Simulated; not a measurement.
# TePb (Fm-3m): thermal expansion from first principles

Wanted: α(T), C_P(T) and B(T) of TePb in the quasi-harmonic approximation.

Method: DFT RPBE, scalar-relativistic, plane waves, PAW.

## Step 1: The structure

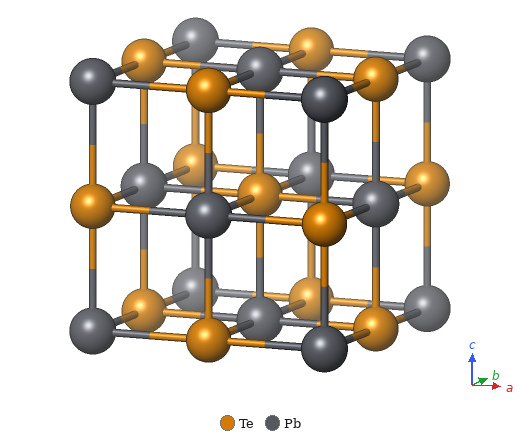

The starting structure, seen slightly off an axis (tellurium orange, lead dark grey). This picture shows the conventional cell, with its axes. Some periodic images of atoms are drawn too.

## Step 2: A first coarse run

A cheap single point shows whether the cell is a metal or an insulator and how far it is from rest; that sets the k-mesh and the occupations of what follows.

The input, input.yaml:

```yaml
crystal:
  lattice:
    - [0.0, 3.231, 3.231]
    - [3.231, 0.0, 3.231]
    - [3.231, 3.231, 0.0]
  atoms:
    - { symbol: Te, position: [0.5, 0.5, 0.5] }
    - { symbol: Pb, position: [0.0, 0.0, 0.0] }
kpoints:
  mp_grid: { grid: [6, 6, 6] }
hamiltonian:
  xc: rpbe
scf:
  occupations: { method: gaussian, width: 0.1 }
  lower_state_search: "off"
output:
  forces: true
  stress: true
  eigenvalues: true
```

Launch:

```console
> dft run input.yaml --threads 8 --pin off --max-ram 16384MiB --backend cpu --events-out ev --progress --plain --runs-dir out
```

Numbers of over 12 decimals in the logs are rounded to 6 here.

The program printed:

```text
Engine: dft, aarch64-unknown-linux-gnu
Pseudopotentials: kind: paw
Pseudopotential: Te, paw, valence charge 16, recommended cutoff 420 eV (normal), Te.paw
Pseudopotential: Pb, paw, valence charge 14, recommended cutoff 420 eV (normal), Pb.paw
Functional definition: RPBE
  parameter kappa = 0.804
  parameter beta = 0.066725
  exchange = rpbe_x(kappa = kappa, mu = beta*pi^2/3)
  correlation = pbe_c(beta = beta)
Crystal: 2 atoms, lattice volume = 67.459 Å³
Basis set: ecut = 420 eV, 1363 PW (Γ), exchange–correlation on 64×64×64 points (8 copies of the dense FFT grid, shifted against one another)
Bands: 19, of which v1, the nominal top of the filled ones, is band 15 counted from 1 (14 counted from 0)
Symmetry: 48 space group operations
Space group: Fm-3m (ITA 225), of the structure as read, at distance tolerance 4.1e-5 Å
k-points: 16 of 216
Non-local potential: Te, projectors of the file, l = 0: 2, l = 1: 2, l = 2: 2, l = 3: 2
Non-local potential: Pb, projectors of the file, l = 0: 2, l = 1: 2, l = 2: 2, l = 3: 2
PAW form: soft (Blöchl's): semilocal exchange-correlation on the pseudo side does not see the compensation charge
PAW frozen core: Te, regenerated for the run's functional, and the local potential with it (the file was generated under x = pbe(κ = 0.804, μ = 0.219515), c = pbe(β = 0.066725))
PAW frozen core: Pb, regenerated for the run's functional, and the local potential with it (the file was generated under x = pbe(κ = 0.804, μ = 0.219515), c = pbe(β = 0.066725))
PAW one-centre angular grid: Te, 590 points (default); XC on 64 Gauss nodes
PAW one-centre angular grid: Pb, 590 points (default); XC on 64 Gauss nodes
Initial density: superposition of atomic densities (neutral atoms: chi_scale 0, normalization atom), corrected by the library's trained network
Initial wavefunctions: pseudopotential atomic-orbital guess
Functional: x = rpbe, c = pbe(β = 0.066725)
SCF iter   1: F=—  HF=-18911.288096 eV  |F-HF|=—  |Δ(HF+E_count)|=         —  Δρ=1.92e-3  dr2=2.07e-3  ethr=1.77e-3  ⟨swp⟩=6.4  Hψ=1559  notcnv=0
preconditioner: auto → none  [insulator: Δε(μ)=0.796 eV  Ē_g=14.817 eV  σ=0.100 eV  W_gap=1.00  n_scr=14 (ndim 8)  ℏωp=20.2 eV  f_vac=0.014  D(μ)=0.00/eV (n_scr^D=0)  ε∞_Penn≈2.9]
SCF iter   2: F=—  HF=-18911.285900 eV  |F-HF|=—  |Δ(HF+E_count)|=   2.20e-3  Δρ=6.12e-4  dr2=1.46e-4  ethr=6.89e-6  ⟨swp⟩=2.2  Hψ=684  notcnv=0
SCF iter   3: F=—  HF=-18911.285993 eV  |F-HF|=—  |Δ(HF+E_count)|=   9.28e-5  Δρ=3.20e-4  dr2=3.71e-5  ethr=4.87e-7  ⟨swp⟩=3.0  Hψ=553  notcnv=0
SCF iter   4: F=—  HF=-18911.286045 eV  |F-HF|=—  |Δ(HF+E_count)|=   5.21e-5  Δρ=4.72e-5  dr2=3.81e-6  ethr=1.24e-7  ⟨swp⟩=2.0  Hψ=384  notcnv=0
SCF iter   5: F=—  HF=-18911.286044 eV  |F-HF|=—  |Δ(HF+E_count)|=   1.22e-6  Δρ=1.52e-5  dr2=1.86e-7  ethr=1.27e-8  ⟨swp⟩=2.1  Hψ=436  notcnv=0
SCF iter   6: F=-18911.286044 eV  HF=-18911.286044 eV  |F-HF|=1.83e-8  |Δ(HF+E_count)|=   1.67e-7  Δρ=4.51e-6  dr2=2.19e-8  ethr=3.33e-10  ⟨swp⟩=6.8  Hψ=1512  notcnv=0
SCF 1 converged in 6 iterations: F = -18911.286044 eV  dr2 = 2.19e-8
  greatest PAW one-centre occupation: 0.997 electrons in one spin orbital (limit 2), on the Te atom at site 0 (counted from 0), in its partial waves of l = 2
SCF converged after 6 iterations
Free energy (F): -18911.286044 eV
Harris-Foulkes:  -18911.286044 eV  (|F-HF|=1.83e-8)
Internal energy: -18911.286044 eV  (E = F + TS)
E sigma→0 (E₀):  -18911.286044 eV
Fermi energy:    9.227219 eV
--- Per-component energies (eV) ---
  E_band       = -313.655200
  E_kinetic    = 468.083952
  E_local      = -2384.844020  (includes V_loc(G=0)·N_el)
  E_nonlocal   = 38.650977
  E_hartree    = 1256.283030
  E_xc         = -346.113108
  E_vxc        = -236.699957  (∫ρ·V_xc dr)
  E_paw        = -15090.466663  (= ΣΔE_a)
  E_vpaw       = -711.418105  (= ΣTr[D̂ρ^β])
  E_aug_tail   = -0.000140  (compensation charges beyond the density's cutoff)
  E_ewald      = -2852.919164
  E_core_change = 0.039091  (= ΣΔE_core)
  E_smearing   = -0.000000  (= −TS)
  E_closure    = 0.000000  (closes the sum)
  Σ components = -18911.286044   (vs F -18911.286044, Δ=0.00e0)
--- Forces (eV/Å), atoms counted from 1 ---
  atom   1  Te     0.00000000    -0.00000000     0.00000000
  atom   2  Pb    -0.00000000     0.00000000    -0.00000000
  max |Σ_I F_I| component: 2.79e-29 eV/Å
--- Stress (GPa, compression-positive) ---
        3.671586       0.000000      -0.000000
        0.000000       3.671586      -0.000000
       -0.000000      -0.000000       3.671586
  P = ⅓ Tr σ = 3.6716 GPa (36.716 kbar)
--- Band table (eV; the first three rows and the last of 16) ---
  k-point 0: bands = [... 11 lower, 3.2697, 7.4611, 7.4611, 7.4611, 12.9363, 12.9363, 12.9363, 14.6586]
  k-point 1: bands = [... 11 lower, 2.5322, 7.5325, 7.5325, 7.8630, 11.7703, 11.9928, 11.9928, 14.5484]
  k-point 2: bands = [... 11 lower, 1.1277, 7.7439, 7.7439, 8.4541, 10.3398, 10.7014, 10.7014, 15.5086]
  k-point 15: bands = [... 11 lower, 1.0304, 4.6701, 5.4827, 7.5622, 11.6506, 13.1989, 14.8536, 14.9000]
```

The job ended after 0.41 s (8 threads of Arm Neoverse V2, shared host; peak memory 0.38 GiB; 1.6 s of CPU time).

In the SCF lines HF is the Harris–Foulkes energy and dr2 the Hartree energy of the density residual, in eV; the loop may stop once dr2 is under the threshold and the program's other checks hold. Hψ counts applications of the Hamiltonian.

This step gave:

- pressure: 3.672 GPa
- gap on the k-mesh: 0.7943 eV
- volume per atom: 33.73 Å³/atom

The start is under 3.7 GPa at this level and looks like an insulator or semiconductor on this mesh.

## Step 3: Finding the static equilibrium

Phonons are second derivatives about a minimum, so cell and atoms are relaxed first, inside the symmetry of the start.

input.yaml, the sections that differ from step 2:

```yaml
kpoints:
  mp_grid: { grid: [8, 8, 8] }
scf:
  occupations: { method: gaussian, width: 0.02 }
  lower_state_search: "off"
output:
  forces: true
  stress: true
  eigenvalues: true
  write_density: true
  write_potential: true
  elf: true
  volumetric_format: npy
relax:
  adjacent_minimum: "off"
  f_tol: 0.005
  max_steps: 80
  cell: { stress_tol: 0.05 }
# crystal, hamiltonian: as in step 2
```

The program printed:

```text
[...]
Crystal: 2 atoms, lattice volume = 67.459 Å³
Basis set: ecut = 420 eV, 1363 PW (Γ), exchange–correlation on 64×64×64 points (8 copies of the dense FFT grid, shifted against one another)
Bands: 19, of which v1, the nominal top of the filled ones, is band 15 counted from 1 (14 counted from 0)
Symmetry: 48 space group operations
[...]
k-points: 29 of 512
[...]
SCF iter   1: F=—  HF=-18911.287539 eV  |F-HF|=—  |Δ(HF+E_count)|=         —  Δρ=1.93e-3  dr2=2.08e-3  ethr=1.77e-3  ⟨swp⟩=6.8  Hψ=2930  notcnv=0
[...]
SCF iter   6: F=-18911.285359 eV  HF=-18911.285359 eV  |F-HF|=1.25e-8  |Δ(HF+E_count)|=   1.49e-7  Δρ=3.94e-6  dr2=1.73e-8  ethr=3.33e-10  ⟨swp⟩=10.4  Hψ=4334  notcnv=0
SCF 1 converged in 6 iterations: F = -18911.285359 eV  dr2 = 1.73e-8
[...]
relax step   1: F+E_penalty+E_count = -18911.28535899 eV  Δ(F+E_penalty+E_count) = +0.000e0 eV  max|allowed force component| = 1.558e-29 eV/Å  Δτ_max = 0.0000 Å  P = +3.663 GPa  Ω = 67.459 Å³  (6 SCF iters, dr2 threshold 1.00e-7 eV, accepted)
Crystal: 2 atoms, lattice volume = 75.119 Å³
Basis set: ecut = 420 eV, 1459 PW (Γ), exchange–correlation on 64×64×64 points (8 copies of the dense FFT grid, shifted against one another)
[...]
iter 1 solved again at ethr=9.88e-6 eV; its pass at ethr=3.10e-3 eV (dr2=2.96e-3 eV) is discarded
[...]
SCF iter   5: F=-18911.347298 eV  HF=-18911.347298 eV  |F-HF|=1.54e-7  |Δ(HF+E_count)|=   5.04e-6  Δρ=1.22e-5  dr2=1.09e-7  ethr=6.67e-10  ⟨swp⟩=9.1  Hψ=4475  notcnv=0
SCF 2 converged in 5 iterations: F = -18911.347298 eV  dr2 = 1.09e-7
relax step   2: F+E_penalty+E_count = -18911.34729845 eV  Δ(F+E_penalty+E_count) = -6.194e-2 eV  max|allowed force component| = 1.252e-29 eV/Å  Δτ_max = 0.0000 Å  P = -0.620 GPa  Ω = 75.119 Å³  energy of the carried Pulay correction = -9.564e-4 eV  (5 SCF iters, dr2 threshold 2.00e-7 eV, accepted)
Crystal: 2 atoms, lattice volume = 73.905 Å³
[...]
SCF iter   4: F=-18911.350179 eV  HF=-18911.350179 eV  |F-HF|=5.82e-8  |Δ(HF+E_count)|=   1.68e-6  Δρ=7.86e-6  dr2=4.82e-8  ethr=6.67e-10  ⟨swp⟩=8.5  Hψ=4201  notcnv=0
SCF 3 converged in 4 iterations: F = -18911.350179 eV  dr2 = 4.82e-8
relax step   3: F+E_penalty+E_count = -18911.35017868 eV  Δ(F+E_penalty+E_count) = -2.880e-3 eV  max|allowed force component| = 8.677e-30 eV/Å  Δτ_max = 0.0000 Å  P = -0.094 GPa  Ω = 73.905 Å³  energy of the carried Pulay correction = -8.117e-4 eV  (4 SCF iters, dr2 threshold 2.00e-7 eV, accepted)
[...]
relax step   4: F+E_penalty+E_count = -18911.35026575 eV  Δ(F+E_penalty+E_count) = -8.707e-5 eV  max|allowed force component| = 1.734e-29 eV/Å  Δτ_max = 0.0000 Å  P = +0.003 GPa  Ω = 73.692 Å³  energy of the carried Pulay correction = -7.860e-4 eV  (4 SCF iters, dr2 threshold 2.22e-8 eV, accepted)
[...]
SCF iter   6: F=-18911.351004 eV  HF=-18911.351004 eV  |F-HF|=3.27e-11  |Δ(HF+E_count)|=   1.04e-8  Δρ=8.97e-8  dr2=6.00e-12  ethr=1.00e-12  ⟨swp⟩=5.8  Hψ=3068  notcnv=0
SCF 5 converged in 6 iterations: F = -18911.351004 eV  dr2 = 6.00e-12
relax step   5: F+E_penalty+E_count = -18911.35100367 eV  Δ(F+E_penalty+E_count) = -7.379e-4 eV  max|allowed force component| = 1.535e-29 eV/Å  Δτ_max = 0.0000 Å  P = -0.001 GPa  Ω = 73.692 Å³  stress off target by 7.05e-4 GPa  SCF on the basis re-selected at this cell (its energy is not comparable with the rows above)  (6 SCF iters)
basis re-selected at this cell: Δ(F+E_penalty+E_count) = -7.379e-4 eV, ΔP = -0.003 GPa vs the last step (what re-selecting the basis moved, of the pressure what is left beyond the Pulay correction that the steps carried, after the strain that the cell walked since its last selection, with what the two solves' SCF thresholds leave and, on support functions, any second-order correction that the steps lacked; it is no m [...]
SCF converged after 6 iterations
Free energy (F): -18911.351004 eV
[...]
Internal energy: -18911.351004 eV  (E = F + TS)
E sigma→0 (E₀):  -18911.351004 eV
Fermi energy:    7.957781 eV
[...]
--- Stress (GPa, compression-positive) ---
       -0.000705      -0.000000       0.000000
       -0.000000      -0.000705      -0.000000
        0.000000      -0.000000      -0.000705
  P = ⅓ Tr σ = -0.0007 GPa (-0.007 kbar)
--- Band table (eV; the first three rows and the last of 29) ---
  k-point 0: bands = [... 11 lower, 1.7077, 6.4405, 6.4405, 6.4405, 11.4826, 11.4826, 11.4826, 13.5159]
  k-point 1: bands = [... 11 lower, 1.3819, 6.4763, 6.4763, 6.6052, 10.7879, 10.9638, 10.9638, 13.3979]
  k-point 2: bands = [... 11 lower, 0.6114, 6.5861, 6.5861, 6.9425, 9.6978, 10.0415, 10.0415, 13.6795]
  k-point 28: bands = [... 11 lower, -0.1917, 4.3010, 4.3010, 7.2411, 9.2749, 12.6764, 12.6764, 14.2231]
--- Relaxed structure (4 steps of the walk, 4 accepted, 1 SCFs on fresh bases) ---
  F+E_penalty+E_count = -18911.35100367 eV   max|allowed force component| = 1.535e-29 eV/Å   (the final SCF, on the basis selected at the relaxed cell)
  cell:  # Å, volume = 73.6918 Å³
    - [0, 3.327589, 3.327589]
    - [3.327589, 0, 3.327589]
    - [3.327589, 3.327589, 0]
  atoms:
    - { symbol: Te, position: [0.5, 0.5, 0.5] }
    - { symbol: Pb, position: [0, 0, 0] }
```

Elapsed: 2.1 s, on 8 threads; peak memory 0.44 GiB; 12 s of CPU time.

Relaxation path:

```
step  energy less that of the first step (eV)  largest force component (eV/Å)  pressure (GPa)  volume (Å³)
   1                                   0.0000                          0.0000            3.66        67.46
   2                                  -0.0619                          0.0000           -0.62        75.12
   3                                  -0.0648                          0.0000           -0.09        73.91
   4                                  -0.0649                          0.0000            0.00        73.69
  5*                                  -0.0656                          0.0000            0.00        73.69
```

Relaxation steps marked * repeat the geometry before them on a plane-wave basis chosen anew for their cell, so energy and pressure can jump there.

The run keeps the 48 symmetry operations that it works with, so distortions that break them were not tested.

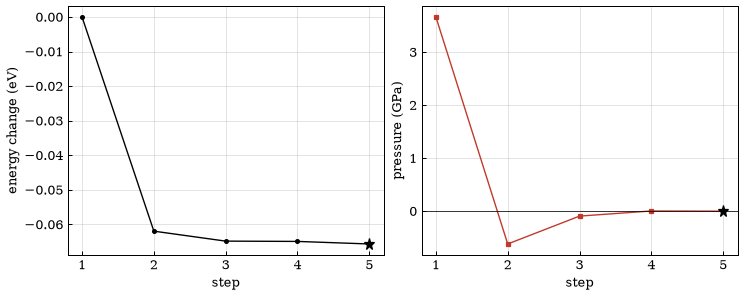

Energy and pressure along the relaxation. Stars mark steps on a basis chosen anew.

```
conventional cell, symmetrised  before  after  change
                         a (Å)   6.462  6.655  +3.0 %
                         b (Å)   6.462  6.655  +3.0 %
                         c (Å)   6.462  6.655  +3.0 %
              volume (Å³/atom)   33.73  36.85  +9.2 %
```

Final coordinates:

```xyz
2
Lattice="0.0000 3.3276 3.3276 3.3276 0.0000 3.3276 3.3276 3.3276 0.0000" Properties=species:S:1:pos:R:3 pbc="T T T"
Te    3.3276    3.3276    3.3276
Pb    0.0000    0.0000    0.0000
```

Numbers from this step:

| Property | Result |
| --- | --- |
| pressure | -7.05e-4 GPa |
| gap on the k-mesh | 0.9655 eV |
| volume per atom | 36.85 Å³/atom |

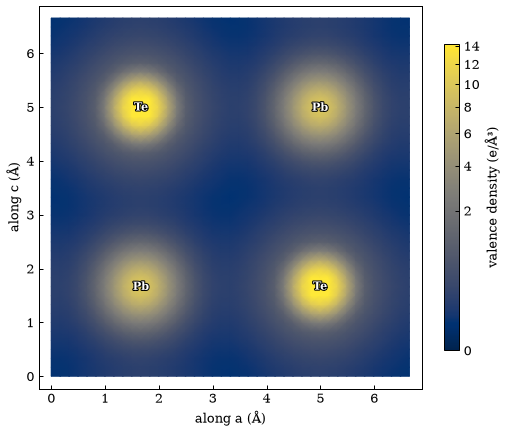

Valence density in the ac plane of the conventional cell at fractional y = 0.000, with atoms of Te and Pb within 0.2 Å of it. It is the smooth field of the valence electrons, not physical close to the nuclei. The map starts off the cell's origin, so that atoms lie inside it. The colour scale is stretched toward low values.

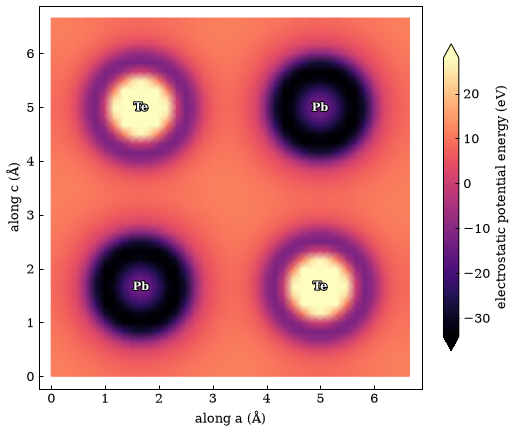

Electrostatic potential energy in the ac plane of the conventional cell at fractional y = 0.000, with atoms of Te and Pb within 0.2 Å of it. With pseudopotentials it is smooth inside the atoms' cores, unlike the true potential. The map starts off the cell's origin, so that atoms lie inside it.

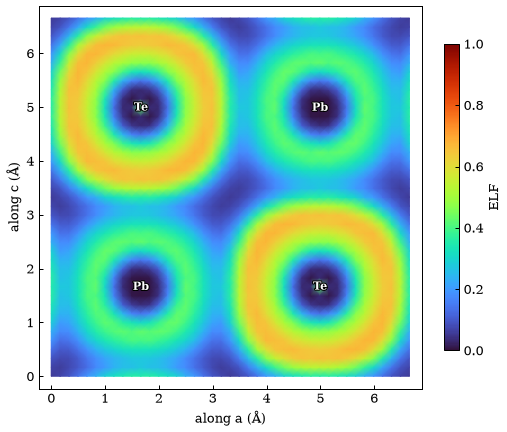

ELF in the ac plane of the conventional cell at fractional y = 0.000, with atoms of Te and Pb within 0.2 Å of it. It is the smooth field of the valence electrons, not physical close to the nuclei. The map starts off the cell's origin, so that atoms lie inside it.

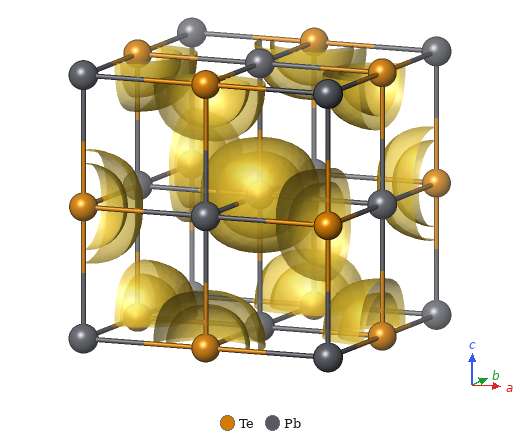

Surface of ELF = 0.6.

The relaxation ends with a pressure of 0.00 GPa.

## Step 4: A second relaxation

The relaxation is run once more from where the first one ended, as the script does after a large change of volume or of the gap, with mesh and occupations reviewed.

input.yaml, the sections that differ from step 3:

```yaml
crystal:
  lattice:
    - [0.0, 3.3275888509, 3.3275888509]
    - [3.3275888509, 0.0, 3.3275888509]
    - [3.3275888509, 3.3275888509, 0.0]
  atoms:
    - { symbol: Te, position: [0.5, 0.5, 0.5] }
    - { symbol: Pb, position: [0.0, 0.0, 0.0] }
output:
  forces: true
  stress: true
  eigenvalues: true
# kpoints, hamiltonian, scf, relax: as in step 3
```

The program printed:

```text
[...]
Crystal: 2 atoms, lattice volume = 73.692 Å³
Basis set: ecut = 420 eV, 1459 PW (Γ), exchange–correlation on 64×64×64 points (8 copies of the dense FFT grid, shifted against one another)
Bands: 19, of which v1, the nominal top of the filled ones, is band 15 counted from 1 (14 counted from 0)
Symmetry: 48 space group operations
[...]
k-points: 29 of 512
[...]
k-point 28: bands = [... 11 lower, -0.1917, 4.3010, 4.3010, 7.2411, 9.2749, 12.6764, 12.6764, 14.2231]
--- Relaxed structure (1 steps of the walk, 1 accepted, 1 SCFs on fresh bases) ---
[...]
cell:  # Å, volume = 73.6918 Å³
    - [0.0, 3.3275888509, 3.3275888509]
    - [3.3275888509, 0.0, 3.3275888509]
    - [3.3275888509, 3.3275888509, 0.0]
  atoms:
    - { symbol: Te, position: [0.5, 0.5, 0.5] }
    - { symbol: Pb, position: [0.0, 0.0, 0.0] }
[key lines of the parts left out:]
SCF converged after 5 iterations
Free energy (F): -18911.351004 eV
Fermi energy:    7.957775 eV
P = ⅓ Tr σ = -0.0007 GPa (-0.007 kbar)
```

The job ended after 1 s (8 threads; peak memory 0.43 GiB).

Little changed from the start: no atom moved by 0.005 Å and no cell edge by 0.1 %.

Numbers from this step:

```
pressure : -6.98e-4 GPa
```

## Step 5: Relaxing to small residual forces and stress

The thresholds are tightened for a last relaxation ahead of the phonons, and where mesh or smearing change with them the cell follows.

input.yaml, the sections that differ from step 4:

```yaml
scf:
  occupations: { method: fixed }
  lower_state_search: "off"
relax:
  adjacent_minimum: "off"
  f_tol: 0.001
  max_steps: 60
  cell: { stress_tol: 0.01 }
# crystal, kpoints, hamiltonian, output: as in step 4
```

The program printed:

```text
[...]
Crystal: 2 atoms, lattice volume = 73.692 Å³
Basis set: ecut = 420 eV, 1459 PW (Γ), exchange–correlation on 64×64×64 points (8 copies of the dense FFT grid, shifted against one another)
Bands: 19, of which v1, the nominal top of the filled ones, is band 15 counted from 1 (14 counted from 0)
Symmetry: 48 space group operations
[...]
k-points: 29 of 512
[...]
k-point 28: bands = [... 11 lower, -0.1917, 4.3010, 4.3010, 7.2411, 9.2749, 12.6764, 12.6764, 14.2231]
--- Relaxed structure (1 steps of the walk, 1 accepted, 1 SCFs on fresh bases) ---
[...]
cell:  # Å, volume = 73.6918 Å³
    - [0.0, 3.3275888509, 3.3275888509]
    - [3.3275888509, 0.0, 3.3275888509]
    - [3.3275888509, 3.3275888509, 0.0]
  atoms:
    - { symbol: Te, position: [0.5, 0.5, 0.5] }
    - { symbol: Pb, position: [0.0, 0.0, 0.0] }
[key lines of the parts left out:]
SCF converged after 6 iterations
Free energy (F): -18911.351004 eV
Fermi energy:    7.475031 eV
P = ⅓ Tr σ = -0.0007 GPa (-0.007 kbar)
```

It took 1 s on 8 threads; peak memory 0.42 GiB.

Little changed from the start: no atom moved by 0.005 Å and no cell edge by 0.1 %.

This step gave:

- pressure: -7.01e-4 GPa

The residual pressure is -7.0e-4 GPa, small enough for phonons.

## Step 6: A faulty attempt

This input was changed on purpose, to see how the program answers.

input.yaml, the sections that differ from step 5:

```yaml
scf:
  occupations: { method: fixed }
  lower_state_search: "off"
  max_iter: 50
output:
  eigenvalues: true
phonons:
  method: dfpt
  qmesh: [4, 4, 4]
  thermal_expansion: { pressure: "5 eV" }
# crystal, kpoints, hamiltonian: as in step 5
# relax: removed
```

The program printed:

```text
Error: YAML parse error: error: line 22 column 34: expected [pressure], got [energy] (`eV`)
  --> <input>:22:34
   |
20 |   method: dfpt
21 |   qmesh: [4, 4, 4]
22 |   thermal_expansion: { pressure: "5 eV" }
   |                                  ^ expected [pressure], got [energy] (`eV`)
```

It took 0.02 s on 8 threads; peak memory 0.022 GiB.

The input was rejected at the start.

The program's message: “Error: YAML parse error: error: line 22 column 34: expected [pressure], got [energy] (`eV`)
  --> <input>:22:34
   |
20 |   method: dfpt
21 |   qmesh: [4, 4, 4]
22 |   thermal_expansion: { pressure: " …”

The fault put into the input: a pressure in the wrong unit.

(Part 1 of 2 ends here.)

[Logs are printed without paths, hosts, clocks, repeated set-up lines and the standing remarks that a program may print on its own settings, such as how far it seeks lower states.]

[Hosts, paths, dates, database ids (printed as entryN), source tags and the programs' standing remarks are cut or masked in the printed files.]

[A step with changed settings may run another functional than the one named; its input shows which.]

[Pressures of single members of a volume series are the stress at the run's cutoff; with an incomplete basis they can lie off −dE/dV of the same runs, and they are not shown converged.]
